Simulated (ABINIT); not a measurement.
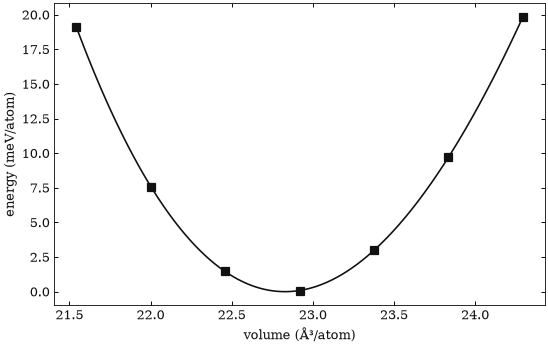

Plotted: energy against volume for SnAs, space group Fm-3m (No. 225).

Starting cell:
```
CELL_PARAMETERS angstrom
0.00000 2.84050 2.84050
2.84050 0.00000 2.84050
2.84050 2.84050 0.00000
ATOMIC_POSITIONS crystal
Sn 0.00000 0.00000 0.00000
As 0.50000 0.50000 0.50000
```

How it was computed, with ABINIT 10.8.3: plane-wave DFT, no spin polarisation; energies at scaled volumes of the given cell, shape and fractions fixed, counted from the fit's minimum, third-order Birch-Murnaghan fit. Level: LDA-PZ.

k mesh 8×8×8; occupations Fermi–Dirac; smearing width 0.05 eV; potentials JTH PAW LDA v2.0; wave cutoff 408.2 eV; program settings ecut fine grid 816.342 eV.

What equilibrium volume and bulk modulus follow from the curve?

Answer. A third-order Birch–Murnaghan fit gives V0 = 22.83 Å³/atom, B0 = 75.9 GPa and B′ = 4.6.

Note: pressures at fixed basis lie under the slope of the energies; the cutoff is too low for a sound stress, which is left out.

The LDA-PZ equation of state behind this (2 atoms in its input) took 80 s of wall time on one thread of Arm Neoverse V2. Command: `abinit run.abi > log 2>&1`. The host was shared with other jobs.
